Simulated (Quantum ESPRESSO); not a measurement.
# Bands by layer and vacuum level of monolayer T-CdBr2, strain +2 %, part 3 of 3

Aim: the bands that angle-resolved photoemission would see on monolayer T-CdBr2, strain +2 %, and the vacuum level. Spin–orbit coupling is left out of the bands unless a step names it.

Quantum ESPRESSO 7.5; DFT, PBEsol, plane waves, ultrasoft GBRV pseudopotentials, scalar-relativistic.

So far, gap on the k-mesh (eV): step 2 (relaxation) 3.28.

## (5) Bands by layer

The bands are solved at chosen points on the fixed potential, and their plane-wave coefficients give each state's share by layer.

Input file bands.in:

```
&control
  calculation = 'bands'
  prefix = 'pes'
  outdir = './tmp'
  pseudo_dir = './pp'
  verbosity = 'high'
/
&system
  ibrav = 0
  nat = 3
  ntyp = 2
  ecutwfc = 40.0
  ecutrho = 200.0
  occupations = 'smearing'
  nbnd = 21
  smearing = 'fd'
  degauss = 0.00147
/
&electrons
  conv_thr = 1.8e-08
  mixing_beta = 0.3
  electron_maxstep = 120
  mixing_mode = 'local-TF'
  diago_full_acc = .true.
/
ATOMIC_SPECIES
Br 79.9040 br_pbesol_v1.4.uspp.F.UPF
Cd 112.4140 cd_pbesol_v1.uspp.F.UPF
CELL_PARAMETERS angstrom
 4.029000220 0.000000000 0.000000000
 -2.014500110 3.489214910 0.000000000
 0.000000000 0.000000000 18.111669420
ATOMIC_POSITIONS crystal
Br 0.333333330 0.666666670 0.584092380
Cd 0.666666670 0.333333330 0.500000000
Br 0.000000000 0.000000000 0.415907620
K_POINTS crystal
48
 0.33333333 0.33333333 0.00000000 1
 0.31666667 0.31666667 0.00000000 1
 0.30000000 0.30000000 0.00000000 1
 0.28333333 0.28333333 0.00000000 1
 0.26666667 0.26666667 0.00000000 1
 0.25000000 0.25000000 0.00000000 1
 ! [... 40 more points ...]
 0.36666667 0.26666667 0.00000000 1
 0.35000000 0.30000000 0.00000000 1
```

Run with:

```console
$ OMP_NUM_THREADS=1 mpirun -n 4 pw.x -nk 4 -in bands.in > bands.out
```

What it wrote:

```text
[banner, memory and clock lines left out]
Program PWSCF v.7.5 starts

          URL

     Atomic positions and unit cell read from directory:
     ./tmp/pes.save/

     Message from routine setup:
     using ibrav=0 with symmetry is DISCOURAGED, use correct ibrav instead

     G-vector sticks info

     bravais-lattice index     =            0
     lattice parameter (alat)  =       7.6137  a.u.
     unit-cell volume          =    1718.2252 (a.u.)^3
     number of atoms/cell      =            3
     number of atomic types    =            2
     number of electrons       =        26.00
     number of Kohn-Sham states=           21
     kinetic-energy cutoff     =      40.0000  Ry
     charge density cutoff     =     200.0000  Ry
     Exchange-correlation= SLA  PW   PSX  PSC
                           (   1   4  10   8   0   0   0)

     celldm(1)=   7.613707  celldm(2)=   0.000000  celldm(3)=   0.000000
     celldm(4)=   0.000000  celldm(5)=   0.000000  celldm(6)=   0.000000

     crystal axes: (cart. coord. in units of alat)
               a(1) = (   1.000000   0.000000   0.000000 )
               a(2) = (  -0.500000   0.866025   0.000000 )
               a(3) = (   0.000000   0.000000   4.495326 )

     reciprocal axes: (cart. coord. in units 2 pi/alat)
               b(1) = (  1.000000  0.577351 -0.000000 )
               b(2) = (  0.000000  1.154701  0.000000 )
               b(3) = (  0.000000 -0.000000  0.222453 )

     PseudoPot. # 1 for Br read from file:
     ./pp/br_pbesol_v1.4.uspp.F.UPF
     Pseudo is Ultrasoft + core correction, Zval =  7.0
     Generated by new atomic code, or converted to UPF format
     Using radial grid of  879 points,  6 beta functions with:
                l(1) =   0
                l(2) =   0
                l(3) =   1
                l(4) =   1
                l(5) =   2
                l(6) =   2
     Q(r) pseudized with  8 coefficients,  rinner =    1.200   1.200   1.200
                                                       1.200   1.200

     PseudoPot. # 2 for Cd read from file:
     ./pp/cd_pbesol_v1.uspp.F.UPF
     Pseudo is Ultrasoft + core correction, Zval = 12.0
     Generated by new atomic code, or converted to UPF format
     Using radial grid of  889 points,  6 beta functions with:
                l(1) =   0
                l(2) =   0
                l(3) =   1
                l(4) =   1
                l(5) =   2
                l(6) =   2
     Q(r) pseudized with  6 coefficients,  rinner =    1.000   1.000   1.000
                                                       1.000   1.000

     atomic species   valence    mass     pseudopotential
     Br                7.00    79.90400     Br( 1.00)
     Cd               12.00   112.41400     Cd( 1.00)

     12 Sym. Ops., with inversion, found ( 6 have fractional translation)

                                    s                        frac. trans.

      isym =  1     identity

 cryst.   s( 1) = (     1          0          0      )
                  (     0          1          0      )
                  (     0          0          1      )

 cart.    s( 1) = (  1.0000000  0.0000000  0.0000000 )
                  (  0.0000000  1.0000000  0.0000000 )
                  (  0.0000000  0.0000000  1.0000000 )

      isym =  2     180 deg rotation - cart. axis [1,0,0]

 cryst.   s( 2) = (     1          0          0      )    f =( -0.3333333 )
                  (    -1         -1          0      )       (  0.3333333 )
                  (     0          0         -1      )       (  0.0000000 )

 cart.    s( 2) = (  1.0000000  0.0000000  0.0000000 )    f =( -0.5000000 )
                  (  0.0000000 -1.0000000  0.0000000 )       (  0.2886750 )
                  (  0.0000000  0.0000000 -1.0000000 )       (  0.0000000 )

      isym =  3     120 deg rotation - cryst. axis [0,0,1]

 cryst.   s( 3) = (     0          1          0      )
                  (    -1         -1          0      )
                  (     0          0          1      )

 cart.    s( 3) = ( -0.5000000 -0.8660258  0.0000000 )
                  (  0.8660250 -0.5000000  0.0000000 )
                  (  0.0000000  0.0000000  1.0000000 )

      isym =  4     120 deg rotation - cryst. axis [0,0,-1]

 cryst.   s( 4) = (    -1         -1          0      )
                  (     1          0          0      )
                  (     0          0          1      )

 cart.    s( 4) = ( -0.5000000  0.8660258  0.0000000 )
                  ( -0.8660250 -0.5000000  0.0000000 )
                  (  0.0000000  0.0000000  1.0000000 )

      isym =  5     180 deg rotation - cryst. axis [0,1,0]

 cryst.   s( 5) = (    -1         -1          0      )    f =( -0.3333333 )
                  (     0          1          0      )       (  0.3333333 )
                  (     0          0         -1      )       (  0.0000000 )

 cart.    s( 5) = ( -0.5000000 -0.8660258  0.0000000 )    f =( -0.5000000 )
                  ( -0.8660250  0.5000000  0.0000000 )       (  0.2886750 )
                  (  0.0000000  0.0000000 -1.0000000 )       (  0.0000000 )

      isym =  6     180 deg rotation - cryst. axis [1,1,0]

 cryst.   s( 6) = (     0          1          0      )    f =( -0.3333333 )
                  (     1          0          0      )       (  0.3333333 )
                  (     0          0         -1      )       (  0.0000000 )

 cart.    s( 6) = ( -0.5000000  0.8660258  0.0000000 )    f =( -0.5000000 )
                  (  0.8660250  0.5000000  0.0000000 )       (  0.2886750 )
                  (  0.0000000  0.0000000 -1.0000000 )       (  0.0000000 )

      isym =  7     inversion

 cryst.   s( 7) = (    -1          0          0      )    f =( -0.3333333 )
                  (     0         -1          0      )       (  0.3333333 )
                  (     0          0         -1      )       (  0.0000000 )

 cart.    s( 7) = ( -1.0000000  0.0000000  0.0000000 )    f =( -0.5000000 )
                  (  0.0000000 -1.0000000  0.0000000 )       (  0.2886750 )
                  (  0.0000000  0.0000000 -1.0000000 )       (  0.0000000 )

      isym =  8     inv. 180 deg rotation - cart. axis [1,0,0]

 cryst.   s( 8) = (    -1          0          0      )
                  (     1          1          0      )
                  (     0          0          1      )

 cart.    s( 8) = ( -1.0000000  0.0000000  0.0000000 )
                  (  0.0000000  1.0000000  0.0000000 )
                  (  0.0000000  0.0000000  1.0000000 )

      isym =  9     inv. 120 deg rotation - cryst. axis [0,0,1]

 cryst.   s( 9) = (     0         -1          0      )    f =( -0.3333333 )
                  (     1          1          0      )       (  0.3333333 )
[...]
k(   10) = (   0.1833333   0.3175428   0.0000000), wk =   0.0416667
        k(   11) = (   0.1666667   0.2886753   0.0000000), wk =   0.0416667
        k(   12) = (   0.1500000   0.2598077   0.0000000), wk =   0.0416667
        k(   13) = (   0.1333333   0.2309402   0.0000000), wk =   0.0416667
        k(   14) = (   0.1166667   0.2020727   0.0000000), wk =   0.0416667
        k(   15) = (   0.1000000   0.1732052   0.0000000), wk =   0.0416667
        k(   16) = (   0.0833333   0.1443376   0.0000000), wk =   0.0416667
[...]
cryst. coord.
[...]
k(   41) = (   0.4666667   0.0666667   0.0000000), wk =   0.0416667
        k(   42) = (   0.4500000   0.1000000   0.0000000), wk =   0.0416667
        k(   43) = (   0.4333333   0.1333333   0.0000000), wk =   0.0416667
        k(   44) = (   0.4166667   0.1666667   0.0000000), wk =   0.0416667
        k(   45) = (   0.4000000   0.2000000   0.0000000), wk =   0.0416667
        k(   46) = (   0.3833333   0.2333333   0.0000000), wk =   0.0416667
        k(   47) = (   0.3666667   0.2666667   0.0000000), wk =   0.0416667
        k(   48) = (   0.3500000   0.3000000   0.0000000), wk =   0.0416667

     Dense  grid:    82103 G-vectors     FFT dimensions: (  36,  36, 160)

     Smooth grid:    58793 G-vectors     FFT dimensions: (  36,  36, 144)

     Dynamical RAM for                 wfc:       2.35 MB

     Dynamical RAM for     wfc (w. buffer):       2.35 MB

     Dynamical RAM for           str. fact:       2.51 MB

     Dynamical RAM for           local pot:       0.00 MB

     Dynamical RAM for          nlocal pot:       6.05 MB

     Dynamical RAM for                qrad:       2.27 MB

     Dynamical RAM for          rho,v,vnew:       8.50 MB

     Dynamical RAM for           G-vectors:       5.15 MB

     Dynamical RAM for          h,s,v(r/c):       0.08 MB

     Dynamical RAM for          <psi|beta>:       0.02 MB

     Dynamical RAM for                 psi:       4.70 MB

     Dynamical RAM for                hpsi:       4.70 MB

     Dynamical RAM for                spsi:       4.70 MB

     Dynamical RAM for      wfcinit/wfcrot:       4.71 MB

     Dynamical RAM for           addusdens:      59.82 MB

     The potential is recalculated from file :
     ./tmp/pes.save/charge-density

     negative rho (up, down):  2.137E-02 0.000E+00
     Starting wfcs are   17 randomized atomic wfcs +    4 random wfcs

     Band Structure Calculation
     Davidson diagonalization with overlap

     Computing kpt #:     1  of    12 on this pool

     Computing kpt #:     2  of    12 on this pool

     Computing kpt #:     3  of    12 on this pool

     Computing kpt #:     4  of    12 on this pool

     Computing kpt #:     5  of    12 on this pool

     Computing kpt #:     6  of    12 on this pool

     Computing kpt #:     7  of    12 on this pool

     Computing kpt #:     8  of    12 on this pool

     Computing kpt #:     9  of    12 on this pool

     Computing kpt #:    10  of    12 on this pool

     Computing kpt #:    11  of    12 on this pool

     Computing kpt #:    12  of    12 on this pool

     ethr =  6.92E-11,  avg # of iterations = 89.8

     End of band structure calculation

          k = 0.3333 0.5774 0.0000 (  7314 PWs)   bands (ev):

   -16.8077 -16.8077 -10.2881 -10.2881 -10.1711 -10.1711 -10.1450  -7.1287
    -5.8580  -5.8580  -5.4860  -4.0191  -4.0191   0.8186   3.9576   3.9576
     5.2740   5.5565   5.9803   5.9803   6.3442

          k = 0.3167 0.5485 0.0000 (  7310 PWs)   bands (ev):

   -16.8137 -16.8040 -10.3044 -10.2765 -10.1749 -10.1696 -10.1404  -7.1290
    -5.8721  -5.8573  -5.4484  -4.0589  -3.9786   0.8122   3.9402   3.9527
     5.2490   5.5334   5.9595   5.9668   6.3588

          k = 0.3000 0.5196 0.0000 (  7318 PWs)   bands (ev):

   -16.8241 -16.8010 -10.3231 -10.2704 -10.1757 -10.1736 -10.1312  -7.1281
    -5.9133  -5.8322  -5.3592  -4.0989  -3.9380   0.7973   3.9098   3.9209
     5.1809   5.4700   5.9219   5.9255   6.3353

          k = 0.2833 0.4907 0.0000 (  7310 PWs)   bands (ev):

   -16.8393 -16.7987 -10.3420 -10.2692 -10.1794 -10.1752 -10.1228  -7.1232
    -5.9487  -5.7868  -5.2480  -4.1360  -3.9014   0.7797   3.8458   3.8893
     5.0884   5.3664   5.8684   5.8716   6.2160

          k = 0.2667 0.4619 0.0000 (  7328 PWs)   bands (ev):

   -16.8594 -16.7974 -10.3597 -10.2712 -10.1862 -10.1759 -10.1174  -7.1116
    -5.9634  -5.7259  -5.1283  -4.1667  -3.8717   0.7635   3.7734   3.8368
     4.9878   5.2299   5.7697   5.8156   6.0242

          k = 0.2500 0.4330 0.0000 (  7330 PWs)   bands (ev):

   -16.8845 -16.7970 -10.3756 -10.2752 -10.1937 -10.1794 -10.1156  -7.0917
    -5.9507  -5.6546  -5.0063  -4.1875  -3.8513   0.7511   3.7007   3.7579
     4.8843   5.0763   5.6347   5.7166   5.8119

          k = 0.2333 0.4041 0.0000 (  7322 PWs)   bands (ev):

   -16.9140 -16.7976 -10.3893 -10.2810 -10.2018 -10.1858 -10.1175  -7.0627
    -5.9082  -5.5773  -4.8857  -4.1951  -3.8417   0.7429   3.6306   3.6523
     4.7707   4.9152   5.4935   5.5811   5.6092

          k = 0.2167 0.3753 0.0000 (  7332 PWs)   bands (ev):

   -16.9476 -16.7992 -10.4011 -10.2893 -10.2104 -10.1940 -10.1228  -7.0250
    -5.8353  -5.4971  -4.7690  -4.1870  -3.8433   0.7378   3.5258   3.5615
     4.6327   4.7471   5.3869   5.4251   5.4516

          k = 0.2000 0.3464 0.0000 (  7344 PWs)   bands (ev):

[...]
4.4653   4.5722   5.2620   5.3412   5.3431

          k = 0.1833 0.3175 0.0000 (  7364 PWs)   bands (ev):

[...]
4.2817   4.3947   5.1235   5.2490   5.3557

          k = 0.1667 0.2887 0.0000 (  7365 PWs)   bands (ev):

[...]
4.1015   4.2212   5.0114   5.1574   5.4173

          k = 0.1500 0.2598 0.0000 (  7353 PWs)   bands (ev):

[...]
3.9394   4.0584   4.9240   5.0609   5.5076

          k = 0.1333 0.2309 0.0000 (  7363 PWs)   bands (ev):

[...]
3.8005   3.9128   4.8531   4.9590   5.5865

          k = 0.1167 0.2021 0.0000 (  7377 PWs)   bands (ev):

[...]
3.6826   3.7921   4.7850   4.8549   5.5654

          k = 0.1000 0.1732 0.0000 (  7349 PWs)   bands (ev):

[...]
3.5818   3.7086   4.7066   4.7531   5.4733

          k = 0.0833 0.1443 0.0000 (  7365 PWs)   bands (ev):

[...]
3.4958   3.6832   4.6144   4.6575   5.3919

[...]
k = 0.4667 0.3464 0.0000 (  7348 PWs)   bands (ev):

[...]
4.6549   4.9026   5.8787   5.9248   6.2423

          k = 0.4500 0.3753 0.0000 (  7338 PWs)   bands (ev):

[...]
4.7061   4.7941   5.8921   5.9447   6.3562

          k = 0.4333 0.4041 0.0000 (  7340 PWs)   bands (ev):

[...]
4.7771   4.8127   5.9022   5.9607   6.3851

          k = 0.4167 0.4330 0.0000 (  7324 PWs)   bands (ev):

[...]
4.8667   4.9315   5.9042   5.9691   6.4207

          k = 0.4000 0.4619 0.0000 (  7330 PWs)   bands (ev):

   -16.8254 -16.8151 -10.3645 -10.2963 -10.1916 -10.1312 -10.1046  -7.1504
    -6.1438  -5.6007  -5.1686  -4.0720  -3.9031   0.6405   3.4086   4.2011
     4.9710   5.0905   5.8999   5.9676   6.4657

          k = 0.3833 0.4907 0.0000 (  7336 PWs)   bands (ev):

   -16.8209 -16.8100 -10.3444 -10.2823 -10.1905 -10.1430 -10.1188  -7.1408
    -6.0606  -5.6992  -5.2626  -4.0874  -3.9226   0.7229   3.6233   4.1001
     5.0812   5.2641   5.9007   5.9588   6.4946

          k = 0.3667 0.5196 0.0000 (  7314 PWs)   bands (ev):

   -16.8163 -16.8066 -10.3238 -10.2749 -10.1867 -10.1542 -10.1314  -7.1337
    -5.9749  -5.7778  -5.3630  -4.0796  -3.9492   0.7794   3.7952   4.0287
     5.1806   5.4220   5.9221   5.9535   6.4609

          k = 0.3500 0.5485 0.0000 (  7320 PWs)   bands (ev):

   -16.8119 -16.8056 -10.3045 -10.2771 -10.1791 -10.1640 -10.1409  -7.1298
    -5.8987  -5.8316  -5.4489  -4.0547  -3.9818   0.8099   3.9080   3.9838
     5.2494   5.5254   5.9621   5.9644   6.3811

     XML data file, pseudopotentials, collected wavefunctions

                                        0.00s GPU  (    1108 calls)
```

Wall time 3 min (4 MPI ranks of Intel Xeon at 2.50GHz (Skylake/Cascade Lake), shared host); 12 min of CPU time.

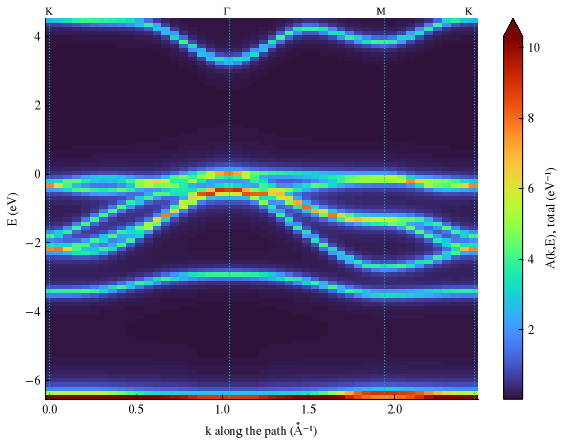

A(k,E), total over k along the path and E. Zero: valence-band maximum.

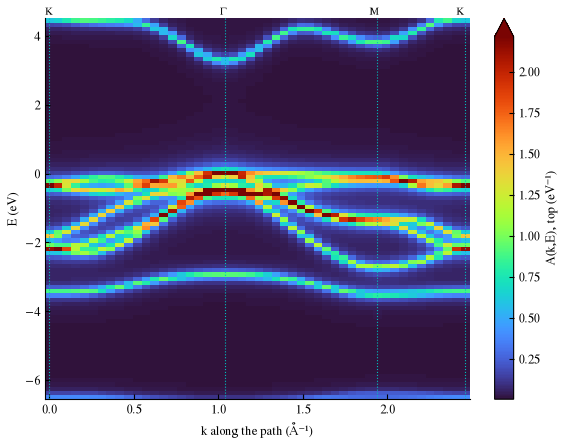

A(k,E), top over k along the path and E. Zero: valence-band maximum.

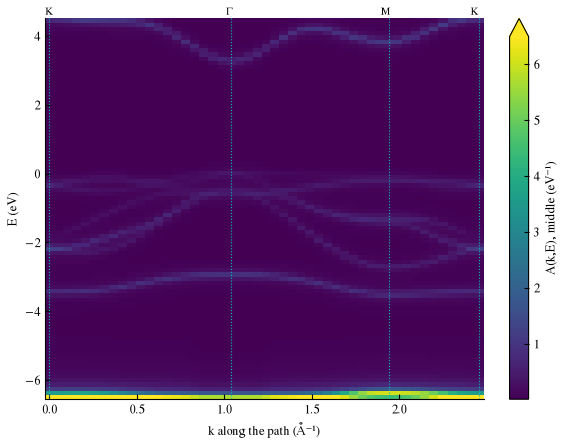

A(k,E), middle over k along the path and E. Zero: valence-band maximum.

Peaks of A(k,E) at the labelled points: for each region the eleven nearest the zero at most, each over 6 % of that point's highest, and the highest may be left out; weight and spread sum the levels within three half widths or 0.3 eV, so near peaks share levels. Peaks of the spectral function, the first 40 of 49 rows:

```csv
point,weight on,E (eV),A (1/eV),weight near the peak,rms spread of levels (eV)
K,total,-3.44,4.01,1,0
K,total,-2.18,8.149,2,0
K,total,-1.8,4.352,1,0
K,total,-0.34,7.982,2,0
K,total,4.5,3.984,1,0
K,top,-3.44,0.925,0.231,0
K,top,-2.18,2.288,0.559,0
K,top,-1.8,1.513,0.354,0
K,top,-0.34,2.513,0.63,0
K,top,4.5,0.932,0.234,0
K,middle,-3.44,0.805,0.2,0
K,middle,-2.18,1.272,0.317,0
K,middle,-0.34,0.71,0.177,0
K,middle,4.5,1.103,0.277,0
Γ,total,-2.94,3.992,1,0
Γ,total,-0.62,5.643,3,0.08
Γ,total,-0.46,8.94,3,0.08
Γ,total,0,8.233,2,0
Γ,total,3.28,3.988,1,0
Γ,top,-2.94,0.939,0.235,0
Γ,top,-0.46,3.081,0.984,0.077
Γ,top,0,2.948,0.718,0
Γ,top,3.28,0.872,0.218,0
Γ,middle,-2.94,0.914,0.229,0
Γ,middle,-0.62,0.446,0.17,0.084
Γ,middle,-0.46,0.38,0.17,0.084
Γ,middle,0,0.424,0.103,0
Γ,middle,3.28,0.763,0.192,0
M,total,-6.4,9.288,4,0.121
M,total,-3.52,4.019,1,0
M,total,-2.72,4.058,1,0
M,total,-1.4,5.526,2,0.056
M,total,-1.32,5.535,2,0.056
M,total,-0.2,5.154,2,0.066
M,total,-0.1,5.153,2,0.066
M,total,3.82,3.986,1,0
M,top,-3.52,0.956,0.238,0
M,top,-2.72,1.201,0.297,0
M,top,-1.4,1.692,0.608,0.056
M,top,-1.32,1.669,0.608,0.056
```

States with weight above 0.08 nearest the zero at K of the zone, within the window kept, -6.8 to 4.5 eV (levels that the program groups as degenerate share a row):

```csv
E (eV),"weight, total","weight, top","weight, middle"
-6.60,2.00,0.08,1.01
-6.48,2.00,0.05,1.69
-6.46,1.00,0.03,0.46
-3.44,1.00,0.23,0.20
-2.17,2.00,0.56,0.32
-1.80,1.00,0.35,0.02
-0.33,2.00,0.63,0.18
4.50,1.00,0.23,0.28
```

States with weight above 0.08 nearest the zero at Γ of the zone, within the window kept, -6.8 to 4.5 eV (levels that the program groups as degenerate share a row):

```csv
E (eV),"weight, total","weight, top","weight, middle"
-6.65,1.00,0.04,0.51
-6.49,2.00,0.02,1.31
-2.94,1.00,0.23,0.23
-0.62,1.00,0.28,0.10
-0.45,2.00,0.70,0.07
0.00,2.00,0.72,0.10
3.28,1.00,0.22,0.19
```

States with weight above 0.08 nearest the zero at M of the zone, within the window kept, -6.8 to 4.5 eV (levels that the program groups as degenerate share a row):

```csv
E (eV),"weight, total","weight, top","weight, middle"
-6.51,1.00,0.05,0.45
-6.40,1.00,0.00,0.83
-6.36,1.00,0.04,0.60
-3.51,1.00,0.24,0.20
-2.72,1.00,0.30,0.12
-1.41,1.00,0.31,0.09
-1.30,1.00,0.30,0.13
-0.21,1.00,0.28,0.11
-0.08,1.00,0.38,0.03
3.83,1.00,0.22,0.27
```

## (6) Outcome

```yaml
ionisation_potential: 7.27 eV
electron_affinity_kohn_sham: 3.99 eV
```

What this shows: The valence top of monolayer T-CdBr2, strain +2 % lies 7.27 eV below the vacuum and the lowest empty level 3.99 eV. The gap on the path is direct at Γ. The strain counts from the parent's lattice, not from this functional's own. Spin–orbit coupling is left out, which matters for the heavy atoms here. The affinity uses the Kohn–Sham gap, which is too small, so the true affinity is lower and the true ionisation potential usually higher.

[Logs are printed without paths, hosts, clocks, repeated set-up lines and the standing remarks that a program may print on its own settings, such as how far it seeks lower states.]

[Hosts, paths, dates, database ids (printed as entryN), source tags and the programs' standing remarks are cut or masked in the printed files.]

[Maps of the electrostatic potential energy from the unnamed code leave out the sawtooth potential of an applied field or a dipole correction, so their vacuum need not be flat; work functions include it.]
